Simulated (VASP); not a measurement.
# PbSe: band edges, masses and strain, part 6 of 7

The runs below take PbSe at its given cell and follow the band edges through several levels. The start is a cell from a database of measured crystal structures.

VASP 6.6.1, plane waves and PAW; the level of theory is named at each step.

So far, least gap on mesh and path (eV): step 3 (bands on a dense mesh, PBEsol) 0.202; step 5 (bands with spin-orbit coupling, PBEsol, spin-orbit coupling) 0.168; step 8 (bands on the mesh of the strain series, PBEsol) 0.203; step 10 (bands of the strained cell, strain hydrostatic -0.5 %, PBEsol) 0.151.

## 12. Bands of the strained cell, strain hydrostatic 0.5 %

Level of this step: PBEsol; plane waves and PAW (Pb_d, Se) (VASP).

The input, INCAR:

```
SYSTEM = PbSe
PREC = Accurate
ENCUT = 400
EDIFF = 1E-06
NELM = 100
ISMEAR = 0
SIGMA = 0.02
LREAL = .FALSE.
ALGO = Normal
GGA = PS
NBANDS = 22
LORBIT = 11
LWAVE = .FALSE.
LCHARG = .FALSE.
KPAR = 4
ISIF = 2
```

The input, POSCAR:

```
PbSe
1.0
    0.0000000000      3.0759532500      3.0759532500
    3.0759532500      0.0000000000      3.0759532500
    3.0759532500      3.0759532500      0.0000000000
Pb Se
1 1
Direct
    0.0000000000      0.0000000000      0.0000000000
    0.5000000000      0.5000000000      0.5000000000
```

The input, KPOINTS:

```
Automatic mesh
0
Gamma
8 8 8
0 0 0
```

The input, KPOINTS_OPT:

```
Line mode
16
Line-mode
Reciprocal
  0.00000000   0.00000000   0.00000000 GAMMA
  0.50000000   0.00000000   0.50000000 X

  0.50000000   0.00000000   0.50000000 X
  0.50000000   0.25000000   0.75000000 W

  0.50000000   0.25000000   0.75000000 W
  0.37500000   0.37500000   0.75000000 K

  0.37500000   0.37500000   0.75000000 K
  0.00000000   0.00000000   0.00000000 GAMMA

  0.00000000   0.00000000   0.00000000 GAMMA
  0.50000000   0.50000000   0.50000000 L

  0.50000000   0.50000000   0.50000000 L
  0.62500000   0.25000000   0.62500000 U

  0.62500000   0.25000000   0.62500000 U
  0.50000000   0.25000000   0.75000000 W

  0.50000000   0.25000000   0.75000000 W
  0.50000000   0.50000000   0.50000000 L

  0.50000000   0.50000000   0.50000000 L
  0.37500000   0.37500000   0.75000000 K

  0.62500000   0.25000000   0.62500000 U
  0.50000000   0.00000000   0.50000000 X
```

PAW data sets: Pb_d and Se (PBE family, release 64).

The run is started by

```bash
$ mpirun -np 4 vasp_std
```

What it wrote:

```text
[... set-up lines as in an earlier step ...]
 entering main loop
       N       E                     dE             d eps       ncg     rms          rms(c)
DAV:   1     0.158265741578E+03    0.15827E+03   -0.76708E+03  1294   0.762E+02
DAV:   2     0.317958454712E+01   -0.15509E+03   -0.14632E+03  1362   0.244E+02
DAV:   3    -0.887245893120E+01   -0.12052E+02   -0.11963E+02  1562   0.740E+01
DAV:   4    -0.917588475675E+01   -0.30343E+00   -0.30324E+00  1510   0.124E+01
[...]
DAV:  10    -0.891206344377E+01   -0.15497E-04   -0.17348E-04  1498   0.616E-02    0.186E-02
DAV:  11    -0.891206575079E+01   -0.23070E-05   -0.24476E-05  1802   0.391E-02    0.914E-03
DAV:  12    -0.891206544797E+01    0.30282E-06   -0.97878E-07  1204   0.874E-03
   1 F= -.89120654E+01 E0= -.89120654E+01  d E =-.232619E-20
 Start KPOINTS_OPT (optional k-point list driver)
k-point batch [1-29\160]
       N       E                     dE             ncg
DAV:   1     0.109600202305E+04   -0.11480E+05     1292
DAV:   2    -0.342760011527E+04   -0.45236E+04     1384
DAV:   3    -0.376403780851E+04   -0.33644E+03     1612
DAV:   4    -0.377210365537E+04   -0.80658E+01     1496
DAV:   5    -0.377239842424E+04   -0.29477E+00     1826
DAV:   6    -0.377241116188E+04   -0.12738E-01     1734
DAV:   7    -0.377241141873E+04   -0.25685E-03     1830
DAV:   8    -0.377241142116E+04   -0.24321E-05     1336
DAV:   9    -0.377241142136E+04   -0.20545E-06     1130
[...]
k-point batch [146-160\160]
       N       E                     dE             ncg
DAV:   1     0.821935063344E+04   -0.86452E+04      684
DAV:   2     0.602551832235E+04   -0.21938E+04      706
DAV:   3     0.585330958583E+04   -0.17221E+03      850
DAV:   4     0.584930165857E+04   -0.40079E+01      820
DAV:   5     0.584916439394E+04   -0.13726E+00      964
DAV:   6     0.584916127697E+04   -0.31170E-02      860
DAV:   7     0.584916124898E+04   -0.27993E-04      978
DAV:   8     0.584916124866E+04   -0.31273E-06      686
```

It took 30 s on 4 MPI ranks of AMD EPYC 7R43, shared host; peak memory 0.58 GiB; 1.9 min of CPU time.

Parts of OUTCAR (step 12):

```text
  Total       -0.4588517     -0.4588517     -0.4588517     -0.0000000      0.0000000      0.0000000
  in kB      -12.6303021    -12.6303021    -12.6303021     -0.0000000      0.0000000      0.0000000
  external PRESSURE =     -12.6303021 kB  Pullay stress =       0.0000000 kB

 POSITION                                       TOTAL-FORCE (eV/Angst)
 -----------------------------------------------------------------------------------
      0.00000      0.00000      0.00000        -0.000000      0.000000      0.000000
      3.07595      3.07595      3.07595         0.000000     -0.000000     -0.000000
 -----------------------------------------------------------------------------------
    total drift:                               -0.000000      0.000000      0.000000

  FREE ENERGIE OF THE ION-ELECTRON SYSTEM (eV)
  ---------------------------------------------------
  free  energy   TOTEN  =        -8.9120654480 eV

  energy  without entropy=       -8.9120654480  energy(sigma->0) =       -8.91206545

[... 2 parts as in an earlier step ...]

[... 1 further part left out ...]
[key lines of the parts left out:]
E-fermi :   4.8375
```

Electronic bands along the path, in eV, zero at the valence-band top; v1 is the highest filled band, c1 the lowest empty one:

```
    point     v4     v3     v2     v1    c1    c2    c3    c4
        Γ  -6.34  -1.79  -1.79  -1.79  4.66  4.66  4.66  6.49
        X  -7.37  -4.88  -3.14  -3.14  3.66  5.54  5.54  5.96
        W  -7.98  -4.13  -4.13  -0.74  1.86  4.90  4.90  7.65
        K  -8.00  -4.48  -2.64  -2.34  3.35  3.98  5.37  5.76
        Γ  -6.34  -1.79  -1.79  -1.79  4.66  4.66  4.66  6.49
        L  -8.74  -1.39  -1.39   0.00  0.25  1.70  1.70  8.41
        U  -8.00  -4.48  -2.64  -2.34  3.35  3.98  5.37  5.76
        W  -7.98  -4.13  -4.13  -0.74  1.86  4.90  4.90  7.65
        L  -8.74  -1.39  -1.39   0.00  0.25  1.70  1.70  8.41
        K  -8.00  -4.48  -2.64  -2.34  3.35  3.98  5.37  5.76
jump to U  -8.00  -4.48  -2.64  -2.34  3.35  3.98  5.37  5.76
        X  -7.37  -4.88  -3.14  -3.14  3.66  5.54  5.54  5.96
```

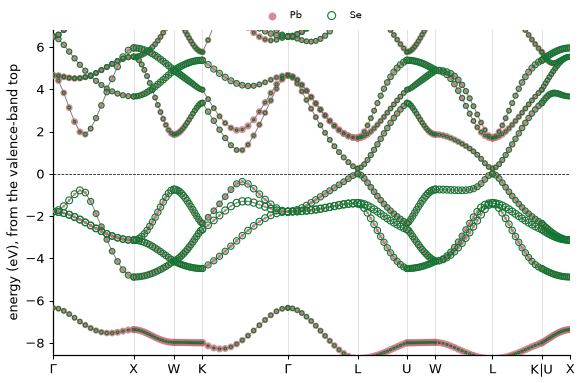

Electronic bands along the path; dots are coloured as in the legend, and their area grows with the weight.

Between step 8 and this run (strain hydrostatic 0.5 %) the value for the least gap on mesh and path moves from 0.203 eV to 0.252 eV.

## 13. Strained cell, atoms relaxed, strain along x -0.5 %

INCAR, as its differences from that of step 12:

```diff
@@ -10,3 +10,3 @@
 GGA = PS
-NBANDS = 22
+NBANDS = 16
 LORBIT = 11
@@ -15,2 +15,5 @@
 KPAR = 4
+IBRION = 2
+NSW = 30
 ISIF = 2
+EDIFFG = -0.003
```

The input, POSCAR:

```
PbSe
1.0
    0.0000000000      3.0606500000      3.0606500000
    3.0453467500      0.0000000000      3.0606500000
    3.0453467500      3.0606500000      0.0000000000
Pb Se
1 1
Direct
    0.0000000000      0.0000000000      0.0000000000
    0.5000000000      0.5000000000      0.5000000000
```

KPOINTS is that of step 12.

The run is started by

```bash
$ mpirun -np 4 vasp_std
```

What it wrote:

```text
[... set-up lines as in an earlier step ...]
 entering main loop
       N       E                     dE             d eps       ncg     rms          rms(c)
DAV:   1     0.141448415794E+03    0.14145E+03   -0.83775E+03  1896   0.105E+03
DAV:   2     0.271684217194E+00   -0.14118E+03   -0.13711E+03  2096   0.295E+02
DAV:   3    -0.899851101015E+01   -0.92702E+01   -0.92472E+01  2456   0.815E+01
DAV:   4    -0.917234224190E+01   -0.17383E+00   -0.17381E+00  2328   0.136E+01
[...]
DAV:  10    -0.891666709829E+01   -0.28437E-04   -0.14142E-04  2344   0.729E-02    0.148E-02
DAV:  11    -0.891666683898E+01    0.25931E-06   -0.22109E-05  2680   0.515E-02    0.485E-03
DAV:  12    -0.891666676401E+01    0.74964E-07   -0.12857E-06  1632   0.136E-02
   1 F= -.89166668E+01 E0= -.89166668E+01  d E =-.891667E+01
[...]
reached required accuracy - stopping structural energy minimisation
```

Elapsed: 11 s, on 4 MPI ranks; peak memory 0.56 GiB.

Parts of OUTCAR (step 13):

```text
  Total        0.0624362     -0.1616282     -0.1616282      0.0000000      0.0000000     -0.0000000
  in kB        1.7532856     -4.5387222     -4.5387222      0.0000000      0.0000000     -0.0000000
  external PRESSURE =      -2.4413863 kB  Pullay stress =       0.0000000 kB

 POSITION                                       TOTAL-FORCE (eV/Angst)
 -----------------------------------------------------------------------------------
      0.00000      0.00000      0.00000        -0.000000     -0.000000      0.000000
      3.04535      3.06065      3.06065         0.000000      0.000000     -0.000000
 -----------------------------------------------------------------------------------
    total drift:                               -0.000000      0.000000      0.000000

  FREE ENERGIE OF THE ION-ELECTRON SYSTEM (eV)
  ---------------------------------------------------
  free  energy   TOTEN  =        -8.9166667640 eV

  energy  without entropy=       -8.9166667640  energy(sigma->0) =       -8.91666676

[... 1 part as in an earlier step ...]

[... 3 further parts left out ...]
[key lines of the parts left out:]
E-fermi :   5.0680
```

The run keeps the 16 symmetry operations of its start, so it cannot find a distortion of lower symmetry.

The forces vanish from the start, and no atom moves.

## 14. Bands of the strained cell, strain along x -0.5 %

INCAR, as its differences from that of step 13:

```diff
@@ -10,3 +10,3 @@
 GGA = PS
-NBANDS = 16
+NBANDS = 22
 LORBIT = 11
@@ -15,5 +15,2 @@
 KPAR = 4
-IBRION = 2
-NSW = 30
 ISIF = 2
-EDIFFG = -0.003
```

POSCAR is that of step 13.

KPOINTS is that of step 13.

The input, KPOINTS_OPT:

```
Line mode
16
Line-mode
Reciprocal
  0.00000000   0.00000000   0.00000000 GAMMA
  0.50000000   0.00000000   0.50000000 X

  0.50000000   0.00000000   0.50000000 X
  0.75251888   0.25251888   0.50000000 Y

  0.75251888   0.25251888   0.50000000 Y
  0.75251888   0.37625944   0.37625944 S

  0.75251888   0.37625944   0.37625944 S
  0.00000000   0.00000000   0.00000000 GAMMA

  0.00000000   0.00000000   0.00000000 GAMMA
  0.00000000  -0.50000000  -0.50000000 Z

  0.00000000  -0.50000000  -0.50000000 Z
  0.24748112  -0.37625944  -0.37625944 S1

  0.24748112  -0.37625944  -0.37625944 S1
  0.50000000   0.00000000   0.00000000 N

  0.50000000   0.00000000   0.00000000 N
  0.50000000  -0.25000000   0.25000000 P

  0.50000000  -0.25000000   0.25000000 P
  0.24748112  -0.50000000  -0.25251888 Y1

  0.24748112  -0.50000000  -0.25251888 Y1
  0.00000000  -0.50000000  -0.50000000 Z

  0.50000000   0.00000000   0.50000000 X
  0.50000000  -0.25000000   0.25000000 P
```

The run is started by

```bash
$ mpirun -np 4 vasp_std
```

What it wrote:

```text
[... set-up lines as in an earlier step ...]
 entering main loop
       N       E                     dE             d eps       ncg     rms          rms(c)
DAV:   1     0.156500825474E+03    0.15650E+03   -0.78061E+03  2650   0.767E+02
DAV:   2     0.288129544905E+01   -0.15362E+03   -0.14513E+03  2796   0.250E+02
DAV:   3    -0.888568594694E+01   -0.11767E+02   -0.11685E+02  3190   0.737E+01
DAV:   4    -0.916876380016E+01   -0.28308E+00   -0.28292E+00  3098   0.119E+01
[...]
DAV:  10    -0.891666520349E+01   -0.13641E-04   -0.15776E-04  3058   0.584E-02    0.176E-02
DAV:  11    -0.891666708694E+01   -0.18835E-05   -0.24485E-05  3676   0.393E-02    0.968E-03
DAV:  12    -0.891666679018E+01    0.29677E-06   -0.11077E-06  2502   0.919E-03
   1 F= -.89166668E+01 E0= -.89166668E+01  d E =-.904413E-13
 Start KPOINTS_OPT (optional k-point list driver)
k-point batch [1-59\176]
       N       E                     dE             ncg
DAV:   1     0.224683554748E+04   -0.26583E+05     2636
DAV:   2    -0.676325482499E+04   -0.90101E+04     2790
DAV:   3    -0.743151379810E+04   -0.66826E+03     3244
DAV:   4    -0.744732999364E+04   -0.15816E+02     3084
DAV:   5    -0.744792087359E+04   -0.59088E+00     3628
DAV:   6    -0.744794338078E+04   -0.22507E-01     3484
DAV:   7    -0.744794360984E+04   -0.22906E-03     3734
DAV:   8    -0.744794361440E+04   -0.45521E-05     2524
DAV:   9    -0.744794361503E+04   -0.63229E-06     2256
[...]
k-point batch [119-176\176]
       N       E                     dE             ncg
DAV:   1     0.274690066994E+04   -0.33622E+05     2580
DAV:   2    -0.610393128950E+04   -0.88508E+04     2694
DAV:   3    -0.680666635634E+04   -0.70274E+03     3252
DAV:   4    -0.682377826237E+04   -0.17112E+02     3114
DAV:   5    -0.682436095218E+04   -0.58269E+00     3590
DAV:   6    -0.682438053948E+04   -0.19587E-01     3472
DAV:   7    -0.682438084378E+04   -0.30429E-03     3664
DAV:   8    -0.682438084580E+04   -0.20239E-05     2694
DAV:   9    -0.682438084615E+04   -0.35370E-06     2150
```

The job ended after 34 s (4 MPI ranks; peak memory 0.74 GiB; 2.2 min of CPU time).

Parts of OUTCAR (step 14):

```text
  Total        0.0612968     -0.1627760     -0.1627760      0.0000000      0.0000000     -0.0000000
  in kB        1.7212910     -4.5709545     -4.5709545      0.0000000      0.0000000     -0.0000000
  external PRESSURE =      -2.4735393 kB  Pullay stress =       0.0000000 kB

 POSITION                                       TOTAL-FORCE (eV/Angst)
 -----------------------------------------------------------------------------------
      0.00000      0.00000      0.00000         0.000000      0.000000     -0.000000
      3.04535      3.06065      3.06065         0.000000     -0.000000      0.000000
 -----------------------------------------------------------------------------------
    total drift:                               -0.000000      0.000000      0.000000

  FREE ENERGIE OF THE ION-ELECTRON SYSTEM (eV)
  ---------------------------------------------------
  free  energy   TOTEN  =        -8.9166667902 eV

  energy  without entropy=       -8.9166667902  energy(sigma->0) =       -8.91666679

[... 1 part as in an earlier step ...]

[... 2 further parts left out ...]
[key lines of the parts left out:]
E-fermi :   5.0700
```

The run ends at a pressure of -0.25 GPa.

## 15. Strained cell, atoms relaxed, strain along x 0.5 %

INCAR, as its differences from that of step 14:

```diff
@@ -10,3 +10,3 @@
 GGA = PS
-NBANDS = 22
+NBANDS = 16
 LORBIT = 11
@@ -15,2 +15,5 @@
 KPAR = 4
+IBRION = 2
+NSW = 30
 ISIF = 2
+EDIFFG = -0.003
```

The input, POSCAR:

```
PbSe
1.0
    0.0000000000      3.0606500000      3.0606500000
    3.0759532500      0.0000000000      3.0606500000
    3.0759532500      3.0606500000      0.0000000000
Pb Se
1 1
Direct
    0.0000000000      0.0000000000      0.0000000000
    0.5000000000      0.5000000000      0.5000000000
```

KPOINTS is that of step 14.

The run is started by

```bash
$ mpirun -np 4 vasp_std
```

What it wrote:

```text
[... set-up lines as in an earlier step ...]
 entering main loop
       N       E                     dE             d eps       ncg     rms          rms(c)
DAV:   1     0.141186649732E+03    0.14119E+03   -0.83121E+03  1904   0.104E+03
DAV:   2     0.297374916942E+00   -0.14089E+03   -0.13693E+03  2096   0.294E+02
DAV:   3    -0.899610074615E+01   -0.92935E+01   -0.92400E+01  2416   0.816E+01
DAV:   4    -0.917740994739E+01   -0.18131E+00   -0.18127E+00  2352   0.138E+01
[...]
DAV:  10    -0.891513087775E+01   -0.27429E-04   -0.13938E-04  2368   0.714E-02    0.148E-02
DAV:  11    -0.891513054576E+01    0.33199E-06   -0.22683E-05  2648   0.509E-02    0.466E-03
DAV:  12    -0.891513046873E+01    0.77036E-07   -0.13626E-06  1744   0.140E-02
   1 F= -.89151305E+01 E0= -.89151305E+01  d E =-.891513E+01
[...]
reached required accuracy - stopping structural energy minimisation
```

The job ended after 11 s (4 MPI ranks; peak memory 0.58 GiB).

From OUTCAR (step 15):

```text
  Total       -0.4149828     -0.2039048     -0.2039048      0.0000000      0.0000000     -0.0000000
  in kB      -11.5372855     -5.6689281     -5.6689281      0.0000000      0.0000000     -0.0000000
  external PRESSURE =      -7.6250472 kB  Pullay stress =       0.0000000 kB

 POSITION                                       TOTAL-FORCE (eV/Angst)
 -----------------------------------------------------------------------------------
      0.00000      0.00000      0.00000         0.000000      0.000000     -0.000000
      3.07595      3.06065      3.06065         0.000000      0.000000      0.000000
 -----------------------------------------------------------------------------------
    total drift:                               -0.000000      0.000000      0.000000

  FREE ENERGIE OF THE ION-ELECTRON SYSTEM (eV)
  ---------------------------------------------------
  free  energy   TOTEN  =        -8.9151304687 eV

  energy  without entropy=       -8.9151304687  energy(sigma->0) =       -8.91513047

[... 2 parts as in an earlier step ...]

[... 2 further parts left out ...]
[key lines of the parts left out:]
E-fermi :   4.9663
```

The forces vanish from the start, and no atom moves.

(Continued in part 7 of 7.)

[Lines on the potential files, build, host, timing and source positions are cut from VASP's logs without a mark.]

[Logs are printed without paths, hosts, clocks, repeated set-up lines and the standing remarks that a program may print on its own settings, such as how far it seeks lower states.]

[Hosts, paths, dates, database ids (printed as entryN), source tags and the programs' standing remarks are cut or masked in the printed files.]

[In band tables of VASP the shares of atoms and orbitals are scaled to a sum of 1 inside the atoms' spheres.]
